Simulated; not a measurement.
**Run report: C₂H₇BFNO, molecular dynamics (part 1 of 3)**

- system: C₂H₇BFNO
- method: RKS PBE-d3bjatm/6-31G*

The geometry comes from this level: PBE0-D4/def2-TZVP. Figures and captions count atoms from 1; the log counts them from 0 in places.

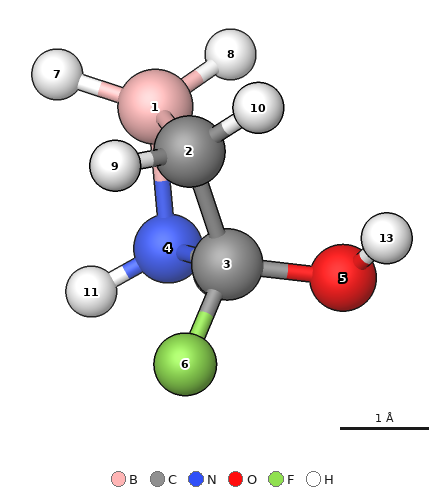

Fig. 1: The input geometry (ball-and-stick view, seen at a tilt; atoms are numbered from 1 in the order of the input).

**Summary**

```csv
quantity,value
outcome,finished
mean temperature over the second half,609 K
trajectory,"50 steps, 25 fs"
ensemble,nvt_langevin
temperature in the input,1500 K
time step,0.5 fs
potential energy (last step),−9106.3455 eV
mean-field energy (last step),−9106.0872 eV
dispersion energy (last step),−0.2583 eV
SCF solution under orbital rotations (last step),stable
largest force (length of the vector) (last step),5.285 eV/Å
dipole moment (last step),3.06 D
hardware,"4 threads of Arm Neoverse V2, 23 GiB of memory available, shared host"
wall time,57 s (CPU time 3.6 min)
peak memory,0.62 GiB
```

So short a trajectory is not equilibrated. The logged temperature at the start can lie below the typed one, since it is counted over all degrees of freedom. The temperature stays far from the 1500 K of the thermostat over the second half: the run isn't equilibrated.

**The input**
```yaml
crystal:
  periodic: [false, false, false]
  atoms:
    - {symbol: B, position_ang: [-1.212621, -0.530907, -0.123994]}
    - {symbol: C, position_ang: [-0.497295, 0.917268, -0.427602]}
    - {symbol: C, position_ang: [0.767797, 0.330821, 0.143568]}
    - {symbol: N, position_ang: [0.152364, -0.836501, 0.825671]}
    - {symbol: O, position_ang: [1.681694, -0.164551, -0.739176]}
    - {symbol: F, position_ang: [1.416081, 1.096343, 1.085501]}
    - {symbol: H, position_ang: [-2.198322, -0.553611, 0.568303]}
    - {symbol: H, position_ang: [-1.195386, -1.322814, -1.032327]}
    - {symbol: H, position_ang: [-0.852430, 1.738470, 0.195724]}
    - {symbol: H, position_ang: [-0.392196, 1.268419, -1.454951]}
    - {symbol: H, position_ang: [0.010425, -0.653503, 1.812532]}
    - {symbol: H, position_ang: [0.684801, -1.690472, 0.701254]}
    - {symbol: H, position_ang: [1.655489, 0.366338, -1.539902]}
basis:
  gaussian: {orbitals: "6-31G*"}
hamiltonian: {xc: {name: PBE}, dispersion: d3bjatm}
md: {timestep: 0.5 fs, n_steps: 50, ensemble: nvt_langevin, temperature: 1500, initial_velocities: maxwell_boltzmann, friction: 0.01, seed: 195}
```

Run as:
```bash
dft run in.yaml --threads 4 --pin off --events-out ev --progress --plain --max-ram 10444MiB
```

**Output**
```
Functional definition: PBE
  name "PBE"
  cite "Perdew, Burke & Ernzerhof, Phys. Rev. Lett. 77, 3865 (1996) doi:10.1103/PhysRevLett.77.3865"
  parent pbe
  parameter kappa = 0.804
  parameter beta = 0.06672455060314922
  exchange = pbe_x(kappa = kappa, mu = beta*pi^2/3)
  correlation = pbe_c(beta = beta)
1230 factors; their error is unknown
mean field evaluation 1: about -9097.4848 eV, gradient 7.0e1 eV
mean field evaluation 2: about -9084.3685 eV, gradient 1.1e2 eV
mean field evaluation 4: about -9107.3916 eV, gradient 5.9e0 eV
mean field evaluation 8: about -9107.3511 eV, gradient 4.2e-1 eV
mean field evaluation 16: about -9107.3515 eV, gradient 3.4e-5 eV
mean field -9107.35146637 eV, -334.6889932046 hartree, gradient 3.4e-5 eV, S^2 0.000000; 0 other end points of the search recorded, 0 dependent functions left out
the calculation of the forces begins
reference -9107.35149166 eV, -334.6889941341 hartree; 24, 24 occupied and 80, 80 virtual orbitals, 1230 factors
md step     0: t =     0.00 fs  T =  1384.6 K  F+E_penalty+E_count = -9107.61681161 eV  E_kin = 2.326680 eV  (27 SCF iters)
these checks for a lower state are left out or cut short: starts, cluster_reference, orbital_swaps, neighbouring_geometries, increment
1230 factors; their error is unknown
mean field -9107.25616373 eV, -334.6854908971 hartree, gradient 1.1e-5 eV, S^2 0.000000; 0 other end points of the search recorded, 0 dependent functions left out
the calculation of the forces begins
reference -9107.25618891 eV, -334.6854918225 hartree; 24, 24 occupied and 80, 80 virtual orbitals, 1230 factors
md step     1: t =     0.50 fs  T =  1369.9 K  F+E_penalty+E_count = -9107.52207989 eV  E_kin = 2.301924 eV  (31 SCF iters, 3 dispersion substeps)
[... from here on the SCF iterations and repeated set-up lines of each step are left out, up to the last step ...]
md step     2: t =     1.00 fs  T =  1252.0 K  F+E_penalty+E_count = -9107.34755884 eV  E_kin = 2.103854 eV  (31 SCF iters, 3 dispersion substeps)
md step     3: t =     1.50 fs  T =  1172.6 K  F+E_penalty+E_count = -9107.15281114 eV  E_kin = 1.970407 eV  (30 SCF iters, 3 dispersion substeps)
md step     4: t =     2.00 fs  T =  1073.4 K  F+E_penalty+E_count = -9107.00124788 eV  E_kin = 1.803727 eV  (30 SCF iters, 3 dispersion substeps)
md step     5: t =     2.50 fs  T =  1003.4 K  F+E_penalty+E_count = -9106.92616247 eV  E_kin = 1.686102 eV  (31 SCF iters, 3 dispersion substeps)
md step     6: t =     3.00 fs  T =   976.4 K  F+E_penalty+E_count = -9106.89481213 eV  E_kin = 1.640641 eV  (31 SCF iters, 3 dispersion substeps)
md step     7: t =     3.50 fs  T =   914.6 K  F+E_penalty+E_count = -9106.83650180 eV  E_kin = 1.536827 eV  (30 SCF iters, 3 dispersion substeps)
md step     8: t =     4.00 fs  T =   815.1 K  F+E_penalty+E_count = -9106.72581491 eV  E_kin = 1.369706 eV  (31 SCF iters, 3 dispersion substeps)
md step     9: t =     4.50 fs  T =   753.3 K  F+E_penalty+E_count = -9106.59116757 eV  E_kin = 1.265854 eV  (30 SCF iters, 3 dispersion substeps)
md step    10: t =     5.00 fs  T =   713.9 K  F+E_penalty+E_count = -9106.45063989 eV  E_kin = 1.199621 eV  (31 SCF iters, 3 dispersion substeps)
md step    11: t =     5.50 fs  T =   615.2 K  F+E_penalty+E_count = -9106.32455860 eV  E_kin = 1.033781 eV  (31 SCF iters, 3 dispersion substeps)
md step    12: t =     6.00 fs  T =   550.2 K  F+E_penalty+E_count = -9106.23250955 eV  E_kin = 0.924621 eV  (31 SCF iters, 3 dispersion substeps)
md step    13: t =     6.50 fs  T =   507.6 K  F+E_penalty+E_count = -9106.16905770 eV  E_kin = 0.852967 eV  (31 SCF iters, 3 dispersion substeps)
md step    14: t =     7.00 fs  T =   490.4 K  F+E_penalty+E_count = -9106.13642498 eV  E_kin = 0.824040 eV  (31 SCF iters, 3 dispersion substeps)
md step    15: t =     7.50 fs  T =   499.9 K  F+E_penalty+E_count = -9106.13291614 eV  E_kin = 0.840020 eV  (31 SCF iters, 3 dispersion substeps)
md step    16: t =     8.00 fs  T =   486.8 K  F+E_penalty+E_count = -9106.15327590 eV  E_kin = 0.818014 eV  (32 SCF iters, 3 dispersion substeps)
md step    17: t =     8.50 fs  T =   507.3 K  F+E_penalty+E_count = -9106.20621379 eV  E_kin = 0.852439 eV  (51 SCF iters, 3 dispersion substeps)
md step    18: t =     9.00 fs  T =   570.6 K  F+E_penalty+E_count = -9106.28711301 eV  E_kin = 0.958880 eV  (30 SCF iters, 3 dispersion substeps)
md step    19: t =     9.50 fs  T =   693.9 K  F+E_penalty+E_count = -9106.38638327 eV  E_kin = 1.166043 eV  (31 SCF iters, 3 dispersion substeps)
md step    20: t =    10.00 fs  T =   699.4 K  F+E_penalty+E_count = -9106.48884931 eV  E_kin = 1.175259 eV  (31 SCF iters, 3 dispersion substeps)
md step    21: t =    10.50 fs  T =   743.6 K  F+E_penalty+E_count = -9106.57820024 eV  E_kin = 1.249613 eV  (31 SCF iters, 3 dispersion substeps)
md step    22: t =    11.00 fs  T =   753.4 K  F+E_penalty+E_count = -9106.64157982 eV  E_kin = 1.265998 eV  (30 SCF iters, 3 dispersion substeps)
md step    23: t =    11.50 fs  T =   808.7 K  F+E_penalty+E_count = -9106.67623281 eV  E_kin = 1.358976 eV  (31 SCF iters, 3 dispersion substeps)
md step    24: t =    12.00 fs  T =   769.3 K  F+E_penalty+E_count = -9106.67943390 eV  E_kin = 1.292718 eV  (31 SCF iters, 3 dispersion substeps)
md step    25: t =    12.50 fs  T =   698.0 K  F+E_penalty+E_count = -9106.65772892 eV  E_kin = 1.172859 eV  (31 SCF iters, 3 dispersion substeps)
md step    26: t =    13.00 fs  T =   737.7 K  F+E_penalty+E_count = -9106.62742023 eV  E_kin = 1.239543 eV  (31 SCF iters, 3 dispersion substeps)
md step    27: t =    13.50 fs  T =   679.6 K  F+E_penalty+E_count = -9106.60477882 eV  E_kin = 1.142070 eV  (31 SCF iters, 3 dispersion substeps)
md step    28: t =    14.00 fs  T =   670.9 K  F+E_penalty+E_count = -9106.59960431 eV  E_kin = 1.127335 eV  (31 SCF iters, 3 dispersion substeps)
md step    29: t =    14.50 fs  T =   651.7 K  F+E_penalty+E_count = -9106.61749025 eV  E_kin = 1.095166 eV  (31 SCF iters, 3 dispersion substeps)
md step    30: t =    15.00 fs  T =   650.3 K  F+E_penalty+E_count = -9106.65291458 eV  E_kin = 1.092769 eV  (32 SCF iters, 3 dispersion substeps)
md step    31: t =    15.50 fs  T =   627.3 K  F+E_penalty+E_count = -9106.68723635 eV  E_kin = 1.054113 eV  (32 SCF iters, 3 dispersion substeps)
md step    32: t =    16.00 fs  T =   657.7 K  F+E_penalty+E_count = -9106.70835212 eV  E_kin = 1.105198 eV  (33 SCF iters, 3 dispersion substeps)
md step    33: t =    16.50 fs  T =   631.8 K  F+E_penalty+E_count = -9106.71103357 eV  E_kin = 1.061646 eV  (33 SCF iters, 3 dispersion substeps)
md step    34: t =    17.00 fs  T =   612.0 K  F+E_penalty+E_count = -9106.70063835 eV  E_kin = 1.028441 eV  (33 SCF iters, 3 dispersion substeps)
md step    35: t =    17.50 fs  T =   597.2 K  F+E_penalty+E_count = -9106.68288677 eV  E_kin = 1.003581 eV  (32 SCF iters, 3 dispersion substeps)
md step    36: t =    18.00 fs  T =   577.3 K  F+E_penalty+E_count = -9106.65441886 eV  E_kin = 0.970058 eV  (33 SCF iters, 3 dispersion substeps)
md step    37: t =    18.50 fs  T =   594.8 K  F+E_penalty+E_count = -9106.61818327 eV  E_kin = 0.999518 eV  (33 SCF iters, 3 dispersion substeps)
md step    38: t =    19.00 fs  T =   605.8 K  F+E_penalty+E_count = -9106.57835290 eV  E_kin = 1.017893 eV  (33 SCF iters, 3 dispersion substeps)
md step    39: t =    19.50 fs  T =   590.9 K  F+E_penalty+E_count = -9106.54425741 eV  E_kin = 0.992928 eV  (33 SCF iters, 3 dispersion substeps)
md step    40: t =    20.00 fs  T =   601.6 K  F+E_penalty+E_count = -9106.52395462 eV  E_kin = 1.010954 eV  (33 SCF iters, 3 dispersion substeps)
md step    41: t =    20.50 fs  T =   566.8 K  F+E_penalty+E_count = -9106.51256626 eV  E_kin = 0.952463 eV  (32 SCF iters, 3 dispersion substeps)
md step    42: t =    21.00 fs  T =   592.3 K  F+E_penalty+E_count = -9106.51834228 eV  E_kin = 0.995212 eV  (31 SCF iters, 3 dispersion substeps)
md step    43: t =    21.50 fs  T =   588.7 K  F+E_penalty+E_count = -9106.54247229 eV  E_kin = 0.989310 eV  (31 SCF iters, 3 dispersion substeps)
md step    44: t =    22.00 fs  T =   617.4 K  F+E_penalty+E_count = -9106.56512021 eV  E_kin = 1.037464 eV  (31 SCF iters, 3 dispersion substeps)
md step    45: t =    22.50 fs  T =   612.9 K  F+E_penalty+E_count = -9106.56386946 eV  E_kin = 1.029887 eV  (31 SCF iters, 3 dispersion substeps)
md step    46: t =    23.00 fs  T =   565.3 K  F+E_penalty+E_count = -9106.53514925 eV  E_kin = 0.949841 eV  (31 SCF iters, 3 dispersion substeps)
md step    47: t =    23.50 fs  T =   563.7 K  F+E_penalty+E_count = -9106.48721219 eV  E_kin = 0.947175 eV  (31 SCF iters, 3 dispersion substeps)
md step    48: t =    24.00 fs  T =   519.5 K  F+E_penalty+E_count = -9106.43073742 eV  E_kin = 0.873015 eV  (31 SCF iters, 3 dispersion substeps)
md step    49: t =    24.50 fs  T =   508.3 K  F+E_penalty+E_count = -9106.38035344 eV  E_kin = 0.854062 eV  (32 SCF iters, 3 dispersion substeps)
these checks for a lower state are left out or cut short: starts, cluster_reference, orbital_swaps, neighbouring_geometries, increment
1230 factors; their error is unknown
mean field -9106.08714623 eV, -334.6425302966 hartree, gradient 1.1e-5 eV, S^2 0.000000; 0 other end points of the search recorded, 0 dependent functions left out
the calculation of the forces begins
reference -9106.08717209 eV, -334.6425312467 hartree; 24, 24 occupied and 80, 80 virtual orbitals, 1230 factors
1230 factors; their error is unknown
mean field evaluation 416: about -9106.0871 eV, gradient 2.8e-3 eV
mean field -9106.08714623 eV, -334.6425302966 hartree, gradient 1.3e-5 eV, S^2 0.000000; 1 other end points of the search recorded, 0 dependent functions left out
the calculation of the forces begins
reference -9106.08717209 eV, -334.6425312467 hartree; 24, 24 occupied and 80, 80 virtual orbitals, 1230 factors
md step    50: t =    25.00 fs  T =   519.6 K  F+E_penalty+E_count = -9106.34542847 eV  E_kin = 0.873041 eV  (51 SCF iters, 3 dispersion substeps)
```

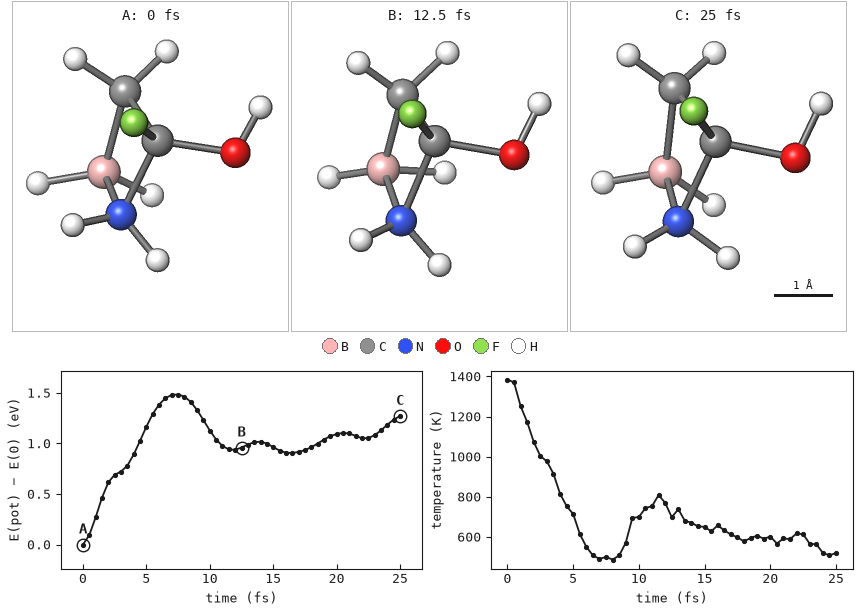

Fig. 2: Frames of the molecular dynamics (ball-and-stick, seen at a tilt) above the curves, on which the letters mark them. The trajectory kept here has 51 frames over 25 fs. The temperature starts at 1385 K, ranges from 487 to 1385 K and averages 609 K over the second half. The potential energy ends 1.271 eV above its first value. After an unweighted best fit of the last frame on the first, the root-mean-square displacement is 0.20 Å, and F6 has moved furthest (0.33 Å).

```
Total energy: -9106.34545432 eV, -334.6520229437 hartree
Atom 0 at    -1.134723    -0.480391    -0.179149 Å, force    -0.344717     0.251127     0.614951 eV/Å
Atom 1 at    -0.444915     1.086824    -0.315749 Å, force     0.859902    -4.444472    -2.726678 eV/Å
Atom 2 at     0.892573     0.375309     0.163586 Å, force    -2.528747     0.635601    -1.297994 eV/Å
Atom 3 at     0.127937    -0.910821     0.813801 Å, force     2.421176     0.083121    -2.982971 eV/Å
Atom 4 at     1.763835    -0.247311    -0.758426 Å, force    -0.109094     2.286883    -0.467044 eV/Å
Atom 5 at     1.507327     1.315689     0.934113 Å, force     1.219983    -0.842225     1.237571 eV/Å
Atom 6 at    -2.175168    -0.521096     0.387255 Å, force    -0.611415    -0.082474     0.549003 eV/Å
Atom 7 at    -1.086813    -1.435944    -0.987194 Å, force     0.066372     1.176055    -0.356603 eV/Å
Atom 8 at    -0.720581     1.926564     0.261574 Å, force    -0.481089     0.907307     1.086534 eV/Å
Atom 9 at    -0.502459     1.293760    -1.405281 Å, force     0.580454     0.479571     0.235910 eV/Å
Atom 10 at     0.032788    -0.977071     1.806249 Å, force     0.107829     0.022006     1.254041 eV/Å
Atom 11 at     0.617657    -1.751612     0.347178 Å, force    -0.681693     1.185806     1.488365 eV/Å
Atom 12 at     1.999122     0.511079    -1.431429 Å, force    -0.498960    -1.658306     1.364916 eV/Å
Dipole moment:     0.601062    -0.023718     0.211245 e Å
```

**Trajectory as extended XYZ (Å, eV, eV/Å), 35 of the 51 frames kept, from step=0 to step=50**
```
13
Properties=species:S:1:pos:R:3:forces:R:3 step=0 time_fs=0.0 energy=-9107.61681 temperature=1384.6
B    -1.2126   -0.5309   -0.1240   -0.0957  -0.0170  -0.0751
C    -0.4973    0.9173   -0.4276   -0.2191  -0.0865  -0.0427
C     0.7678    0.3308    0.1436   -0.1603   0.4312  -0.1675
N     0.1524   -0.8365    0.8257   -0.3810  -0.2386  -0.1413
O     1.6817   -0.1646   -0.7392    0.5509  -0.9172   0.1268
F     1.4161    1.0963    1.0855    0.3625   0.4735   0.6296
H    -2.1983   -0.5536    0.5683   -0.1591  -0.0086   0.1313
H    -1.1954   -1.3228   -1.0323    0.0155  -0.1429  -0.1508
H    -0.8524    1.7385    0.1957   -0.1097   0.2906   0.1946
H    -0.3922    1.2684   -1.4550    0.0144   0.1446  -0.3696
H     0.0104   -0.6535    1.8125   -0.0424   0.0997   0.5383
H     0.6848   -1.6905    0.7013    0.3022  -0.4952  -0.0339
H     1.6555    0.3663   -1.5399   -0.0783   0.4663  -0.6397
13
Properties=species:S:1:pos:R:3:forces:R:3 step=1 time_fs=0.5 energy=-9107.52208 temperature=1369.9
B    -1.2111   -0.5244   -0.1221   -0.2308   0.0022  -0.0793
C    -0.4963    0.9155   -0.4270    0.2921  -0.5568  -0.8343
C     0.7718    0.3196    0.1442   -0.5359   1.0625  -0.0999
N     0.1506   -0.8417    0.8273   -0.5344   0.2180   0.1505
O     1.6752   -0.1632   -0.7396    0.8813  -2.1465   1.5233
F     1.4155    1.1044    1.0851    0.3210   0.2535   0.5304
H    -2.2170   -0.5551    0.5528    0.0031  -0.0253   0.0649
H    -1.1651   -1.2878   -1.0450   -0.0486  -0.3311  -0.2210
H    -0.8361    1.7183    0.1861   -0.3876   1.0069   0.6708
H    -0.3732    1.2667   -1.4678   -0.1016   0.0051   0.0765
H     0.0075   -0.6595    1.8225    0.0814  -0.0199   0.1914
H     0.6870   -1.6781    0.6768    0.4425  -0.9202   0.0449
H     1.6741    0.3372   -1.5250   -0.1825   1.4519  -2.0181
```
